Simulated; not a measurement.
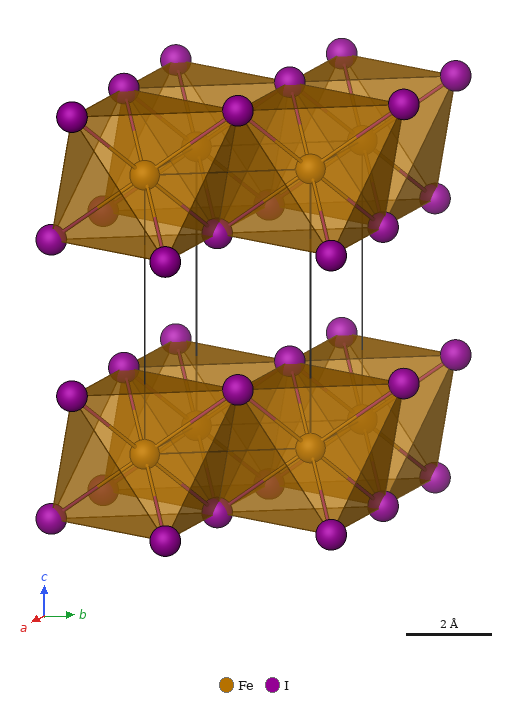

**Figure 1.** The structure as given in the input (polyhedral view of the cell of the calculation, seen slightly off an axis; polyhedra are completed across the faces of the cell). An atom can appear more than once, as a periodic image.

FeI$_{2}$: single-point calculation

FeI$_{2}$ (P-3m1, 3 atoms in the cell), computed with DFT PBE+U, scalar-relativistic, plane waves, PAW, Ueff = 3 eV on Fe d, spin-polarised.

The structure derives from an entry of the Crystallography Open Database. Figures and captions count atoms from 1; the log counts them from 0 in places.

**Log**
```
checkpoint.read: the saved state is not known to keep all of this run's symmetry; the run is made under 2 of its 12 symmetry operations, on 76 k-points of its mesh in the place of 24
Fe: projections on atomic orbitals take those of the free atom [Ne] 3s2 3p6 3d6 4s2, of charge +0.00 (hamiltonian.pseudopotentials.projection_atoms); the dataset's partial waves leave at most 1.1e-6 of an orbital's norm unspanned inside its sphere
I: projections on atomic orbitals take those of the free atom [Kr] 4d10 5s2 5p5, of charge +0.00 (hamiltonian.pseudopotentials.projection_atoms); the dataset's partial waves leave at most 9.4e-6 of an orbital's norm unspanned inside its sphere
Engine: dft, aarch64-unknown-linux-gnu
Pseudopotentials: kind: paw
Pseudopotential: Fe, paw, valence charge 16, recommended cutoff 420 eV (normal), Fe.paw
Pseudopotential: I, paw, valence charge 17, recommended cutoff 420 eV (normal), I.paw
Functional definition: PBE
  parameter kappa = 0.804
  parameter beta = 0.06672455060314922
  exchange = pbe_x(kappa = kappa, mu = beta*pi^2/3)
  correlation = pbe_c(beta = beta)
Crystal: 3 atoms, lattice volume = 95.411 Å³
Basis set: ecut = 420 eV, 1883 PW (Γ), exchange–correlation on 60×60×96 points (8 copies of the dense FFT grid, shifted against one another)
Bands: 33, of which v1, the nominal top of the filled ones, is band 25 counted from 1 (24 counted from 0)
Symmetry: 2 space group operations
k-points: 76 of 144
Non-local potential: Fe, projectors of the file, l = 0: 3, l = 1: 2, l = 2: 3, l = 3: 1
Non-local potential: I, projectors of the file, l = 0: 2, l = 1: 2, l = 2: 2, l = 3: 2
PAW form: soft (Blöchl's): semilocal exchange-correlation on the pseudo side does not see the compensation charge
PAW one-centre angular grid: Fe, 590 points (default); XC on 64 Gauss nodes
PAW one-centre angular grid: I, 590 points (default); XC on 64 Gauss nodes
Initial density: read from a saved state, or passed on in memory by an earlier SCF of this step, an earlier step, the calling program or the single point that the run made first
Stability of the state it starts from, as read at its close in the collinear treatment: could not be told (lowest Ritz value 0.0084 of the free energy's curvature over one without interaction, by its minimisation under the symmetry group of the SCF that read it); nothing settles its magnetic order
Starting moments: Σ|m| = 4 μB on 1 of 3 sites; this step starts from the density that it was given
Initial wavefunctions: pseudopotential atomic-orbital guess
Functional: x = pbe(κ = 0.804, μ = 0.2195149727645171), c = pbe(β = 0.06672455060314922)
iter 1 solved again at ethr=3.90e-7 eV; its pass at ethr=3.10e-3 eV (dr2=1.95e-4 eV) is discarded
SCF iter   1: F=—  HF=-19505.797376 eV  |F-HF|=—  |Δ(HF+E_count)|=         —  Δρ=1.87e-4 (↑1.87e-4 ↓1.61e-4)  dr2=1.76e-4  dr2_m=3.14e-6  M=4.000 μB ∫|m|=4.010 μB  β_m=0.30  ethr=3.90e-7  ⟨swp⟩=3.2  Hψ=36330  notcnv=0
preconditioner: auto → Resta (q_TF=auto, 2.450 Å⁻¹)  ε∞=4.3  [insulator: Δε(μ)=1.214 eV  Ē_g=9.866 eV  σ=0.050 eV  W_gap=1.00  n_scr=22 (ndim 8)  ℏωp=17.8 eV  f_vac=0.081  D(μ)=0.00/eV (n_scr^D=0)  ε∞_Penn≈4.3]
spin=Collinear: Resta preconditioning applied to the charge; magnetization (m = ρ↑ − ρ↓) channel mixes plain (no charge-response kernel on spin).
SCF iter   2: F=—  HF=-19505.797369 eV  |F-HF|=—  |Δ(HF+E_count)|=   6.50e-6  Δρ=1.38e-4 (↑1.38e-4 ↓1.22e-4)  dr2=7.29e-5  dr2_m=2.64e-6  M=4.000 μB ∫|m|=4.010 μB  β_m=0.57  ethr=3.53e-7  ⟨swp⟩=1.0  Hψ=5016  notcnv=0
SCF iter   3: F=—  HF=-19505.797379 eV  |F-HF|=—  |Δ(HF+E_count)|=   9.56e-6  Δρ=9.04e-5 (↑9.04e-5 ↓7.33e-5)  dr2=1.68e-5  dr2_m=1.14e-6  M=4.000 μB ∫|m|=4.010 μB  β_m=0.57  ethr=1.46e-7  ⟨swp⟩=2.0  Hψ=8089  notcnv=0
SCF iter   4: F=—  HF=-19505.797382 eV  |F-HF|=—  |Δ(HF+E_count)|=   3.58e-6  Δρ=6.15e-5 (↑1.39e-5 ↓6.15e-5)  dr2=4.50e-6  dr2_m=7.53e-7  M=4.000 μB ∫|m|=4.010 μB  β_m=0.73  ethr=3.37e-8  ⟨swp⟩=2.0  Hψ=8588  notcnv=0
SCF iter   5: F=—  HF=-19505.797386 eV  |F-HF|=—  |Δ(HF+E_count)|=   3.23e-6  Δρ=3.55e-5 (↑9.20e-6 ↓3.55e-5)  dr2=4.65e-7  dr2_m=2.64e-7  M=4.000 μB ∫|m|=4.010 μB  β_m=0.87  ethr=9.00e-9  ⟨swp⟩=2.0  Hψ=6346  notcnv=0
SCF iter   6: F=—  HF=-19505.797388 eV  |F-HF|=—  |Δ(HF+E_count)|=   1.90e-6  Δρ=2.51e-5 (↑5.42e-6 ↓2.51e-5)  dr2=2.70e-7  dr2_m=1.34e-7  M=4.000 μB ∫|m|=4.010 μB  β_m=0.86  ethr=9.31e-10  ⟨swp⟩=2.0  Hψ=8816  notcnv=0
SCF iter   7: F=—  HF=-19505.797389 eV  |F-HF|=—  |Δ(HF+E_count)|=   1.49e-6  Δρ=1.16e-5 (↑4.04e-6 ↓1.16e-5)  dr2=1.59e-7  dr2_m=2.10e-8  M=4.000 μB ∫|m|=4.010 μB  β_m=0.97  ethr=5.39e-10  ⟨swp⟩=2.1  Hψ=8835  notcnv=0
SCF iter   8: F=-19505.797389 eV  HF=-19505.797389 eV  |F-HF|=2.42e-9  |Δ(HF+E_count)|=   2.21e-7  Δρ=3.49e-6 (↑1.66e-6 ↓3.49e-6)  dr2=1.52e-8  dr2_m=1.81e-9  M=4.000 μB ∫|m|=4.010 μB  ethr=2.00e-10  ⟨swp⟩=5.2  Hψ=20096  notcnv=0
SCF 1 converged in 8 iterations: F = -19505.797389 eV  dr2 = 1.52e-8
  greatest PAW one-centre occupation: 1.004 electrons in one spin orbital (limit 2), on the Fe atom at site 0 (counted from 0), in its partial waves of l = 1
```

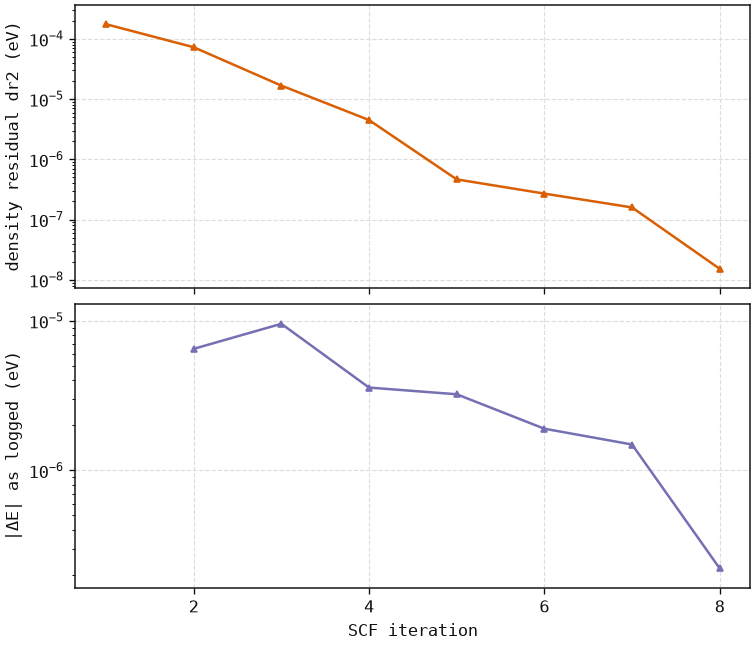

**Figure 2.** Convergence of the self-consistent field: density residual dr2 and size of the energy change against the SCF iteration. The residual falls at every step.

```
SCF converged after 8 iterations
Magnetization: 4.0000 μB (27.0000 up, 23.0000 down)
Absolute magnetization: 4.0103 μB (∫|ρ↑−ρ↓|, with the PAW one-centre terms)
Spin contamination: 0.0097 ħ² per cell (⟨S²⟩ above its minimum at these occupations)
Per-site moments (μB) at R_I (Å): [(3.5964433401559033, 1.1875551158098436), (0.10182513855012226, 1.1875551158098436), (0.10182513855012235, 1.1875551158098439)]
Free energy (F): -19505.797389 eV
Harris-Foulkes:  -19505.797389 eV  (|F-HF|=2.42e-9)
Internal energy: -19505.797389 eV  (E = F + TS)
E sigma→0 (E₀):  -19505.797389 eV
Fermi energy:    7.686328 eV
--- Per-component energies (eV) ---
  E_band       = -1128.012829
  E_kinetic    = 716.140706
  E_local      = -7338.522014  (includes V_loc(G=0)·N_el)
  E_nonlocal   = 50.021026
  E_hartree    = 3498.047714
  E_xc         = -369.124660
  E_vxc        = -402.376599  (∫ρ·V_xc dr)
  E_hubbard    = 0.539616  (on-site DFT+U / exact-exchange correction)
  E_vhub       = -8.475200  (the Hubbard potential's part of the band-sum identity)
  E_paw        = -11004.898654  (= ΣΔE_a)
  E_vpaw       = -1140.896263  (= ΣTr[D̂ρ^β])
  E_aug_tail   = 0.000851  (compensation charges beyond the density's cutoff)
  E_ewald      = -5058.001974
  E_smearing   = -0.000000  (= −TS)
  E_closure    = -0.000000  (closes the sum)
  Σ components = -19505.797389   (vs F -19505.797389, Δ=0.00e0)
--- Forces (eV/Å), atoms counted from 1 ---
  atom   1  Fe     0.00000000     0.00000000     0.00000000
  atom   2  I     -0.00068417     0.01207893    -0.35484858
  atom   3  I      0.00068417    -0.01207893     0.35484858
  max |Σ_I F_I| component: 0.00e0 eV/Å
--- Stress (GPa, compression-positive) ---
        0.588666       0.008701      -0.005043
        0.008778       1.288192       0.104382
       -0.005080       0.104426       0.049890
  P = ⅓ Tr σ = 0.6422 GPa (6.422 kbar)
--- Band table (eV; the first three rows and the last of 152) ---
  k-point 0 ↑: bands = ["-82.3307", "-49.4090", "-47.8596", "-47.8265", "-37.2935", "-37.2931", "-37.2930", "-37.2929", "-37.2842", "-37.2836", "-37.2808", "-37.2801", "-37.2790", "-37.2782", "-5.8438", "-5.0320", "1.5750", "1.8741", "1.9922", "2.2511", "3.0416", "3.5730", "6.4910", "6.5475", "6.5905", "6.8593", "6.9104", "10.2068", "11.4776", "13.5154", "13.6491", "15.0416", "16.1104"]
  k-point 1 ↑: bands = ["-82.3307", "-49.4090", "-47.8596", "-47.8265", "-37.2935", "-37.2931", "-37.2931", "-37.2928", "-37.2842", "-37.2836", "-37.2807", "-37.2802", "-37.2789", "-37.2783", "-5.7598", "-5.1505", "1.6612", "1.8753", "1.9978", "2.2639", "3.3143", "3.5738", "5.7166", "6.4631", "6.5010", "6.9550", "7.0073", "10.8704", "11.5508", "13.4039", "13.5286", "14.8897", "15.7168"]
  k-point 2 ↑: bands = ["-82.3307", "-49.4090", "-47.8596", "-47.8265", "-37.2933", "-37.2933", "-37.2931", "-37.2928", "-37.2841", "-37.2836", "-37.2804", "-37.2804", "-37.2787", "-37.2785", "-5.6227", "-5.3212", "1.7302", "1.8765", "2.0044", "2.2764", "3.5744", "3.9174", "4.7296", "6.4031", "6.4403", "7.0264", "7.0803", "11.5008", "11.5838", "13.3035", "13.4201", "14.7019", "15.4615"]
  k-point 75 ↓: bands = ["-78.2707", "-44.7686", "-44.2149", "-44.2118", "-37.2718", "-37.2715", "-37.2696", "-37.2694", "-37.2630", "-37.2630", "-37.2603", "-37.2602", "-37.2580", "-37.2577", "-4.7791", "-4.7507", "2.5959", "3.1735", "5.1802", "5.3472", "5.4594", "5.5431", "5.8191", "8.7856", "9.0208", "9.3005", "9.9069", "10.5565", "11.8366", "12.7848", "13.8108", "15.0424", "16.6618"]
Occupation matrices written to [file]
--- Löwdin populations: 3 sites ---
  site symbol       q [e]    m [muB]
     0     Fe     15.0427     3.6314
     1      I     17.3737     0.1781
     2      I     17.3737     0.1781
  spilling = 0.004197 (of n_electrons = 50.000000)
--- Occupation matrices: 1 shell (run DFT+U table (all-electron-ortho-atomic); ε = 7.24e-3) ---
  Fe0 d_3D: site group D3d (-3m)
  Fe0 d_3D up     Tr n = 4.9893  λ = 0.996 0.997 0.998 0.999 0.999  [5× z2 0.20 (T2g 0.60) Eg(0.80)]
  Fe0 d_3D dn     Tr n = 1.3803  λ = 0.025 0.027 0.151 0.192 0.985  [2× z2 0.50 (T2g 0.98) Eg(0.50) | yz 0.81 (Eg 0.96) Eg(0.99) | xz 0.70 (Eg 1.00) Eg(1.00) | xy 0.70 (T2g 1.00) Eg(1.00)]
  Tr n, λ and their labels are of the run-group-symmetrised matrices; stabiliser: 2 of 24 elements of G0×{1,Θ} (closed), max defect 9.8e-16 at τ = 1.5e-3
```

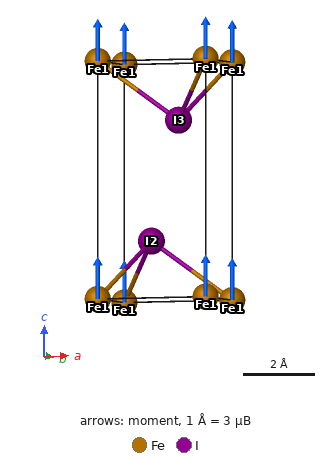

**Figure 3.** Magnetic moments of the sites as blue arrows (ball-and-stick view of the cell of the calculation, seen at an oblique angle; atoms are numbered from 1 in the order of the input); small moments hardly show. The run is collinear, so the axis drawn is arbitrary. Site moments: Fe1 (3.60 μB); I2, I3 (0.10 μB). They are counted near the atoms and needn't add up to the moment of the cell.

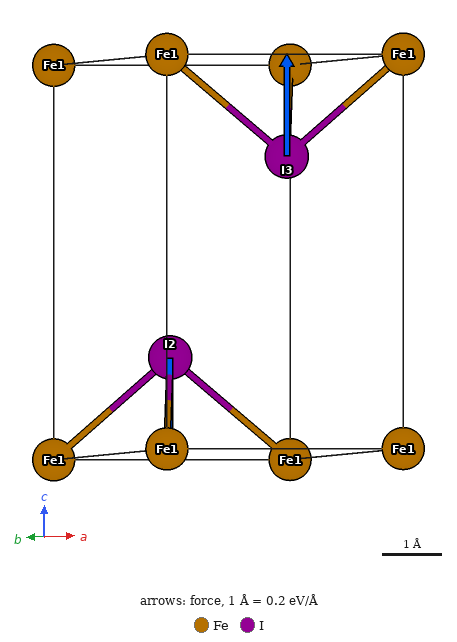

**Figure 4.** Forces on the atoms as blue arrows (ball-and-stick view of the cell of the calculation, seen at an oblique angle; atoms are numbered from 1 in the order of the input). The largest act on I2, I3 (0.36 eV/Å). The geometry is not a stationary point of this energy.

This output came from the following input.

**The input**
```yaml
crystal:
  lattice:
    - [4.0399994571, 0.0, 0.0]
    - [-2.0199997286, 3.4987421612, 0.0]
    - [0.0, 0.0, 6.7500009966]
  atoms:
    - { symbol: Fe, position: [0.0, 0.0, 0.0], spin: 4.0 }
    - { symbol: I, position: [0.3333333333, 0.6666666667, 0.25] }
    - { symbol: I, position: [0.6666666667, 0.3333333333, 0.75] }
basis:
  ecutwfc: 420
  ecutrho_ratio: 4
kpoints:
  mp_grid: { grid: [6, 6, 4] }
hamiltonian:
  xc: pbe
  hubbard: { sites: [{ species: Fe, l: d, u_eff: 3.0 }] }
scf:
  occupations: { method: gaussian, width: 0.05 }
  lower_state_search: "off"
output:
  forces: true
  stress: true
  eigenvalues: true
  populations: true
  hubbard: { sites: [{ species: Fe, l: d }] }
magnetization:
  spin_polarized: true
checkpoint:
  read: start.run
  write: ck
  compress: false
  write_wavefunctions: false
  write_every: 100000
```

Command:
```bash
dft run input.yaml --threads 4 --pin off --max-ram 9216MiB --backend cpu --events-out ev --progress --plain --runs-dir out
```

**Key numbers**

```tsv
quantity	value
outcome	converged
space group (tolerance 0.01 Å)	P-3m1 (164)
electrons treated	50
free energy	−19505.7974 eV
Fermi energy	7.686 eV
gap on the k-point mesh	1.21 eV
net moment of the cell	4.00 μB
integrated absolute moment	4.01 μB
pressure	0.64 GPa
largest force (length of the vector)	0.355 eV/Å
hardware	4 threads of Arm Neoverse V2, 24 GiB of memory available, shared host
wall time	8.3 s (CPU time 30 s)
peak memory	0.78 GiB
```
